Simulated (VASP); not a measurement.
# Bands of ZnS along high-symmetry lines

Sphalerite (ZnS), cubic, space group F4̄3m (No. 216), with a = 5.409 Å. The bands below were calculated in VASP with the PBE functional (a plane-wave cutoff of 350 eV and 8 × 8 × 8 k-points). Dots are the computed points. Zero is the top of the valence band.

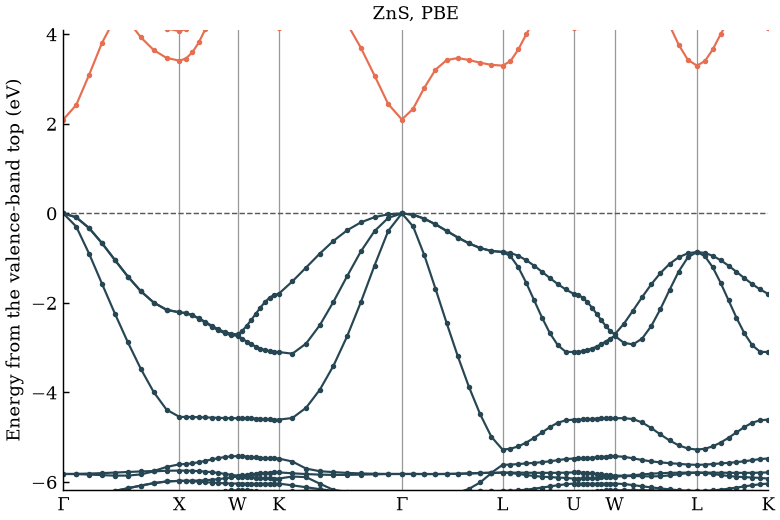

Both band edges lie at Γ on this path. The smallest gap on the path, 2.10 eV, is a vertical one to within 0.01 eV. PBE as a rule gives too small a gap, so the measured one is probably larger.

```
point  highest filled (eV)  lowest empty (eV)  difference (eV)
    Γ                 0.00               2.10             2.10
    X                −2.21               3.41             5.62
    W                −2.70               5.70             8.41
    K                −1.80               4.13             5.93
    L                −0.86               3.30             4.16
    U                −1.80               4.13             5.93
```

Some of these levels lie outside the frame of the plot.

Run time: 3.6 s on 4 MPI ranks of Intel Xeon 6975P-C (Granite Rapids), shared host (VASP, SCF and bands, PBE, ZnS, 2 atoms, k-mesh 8×8×8, cutoff 350 eV).
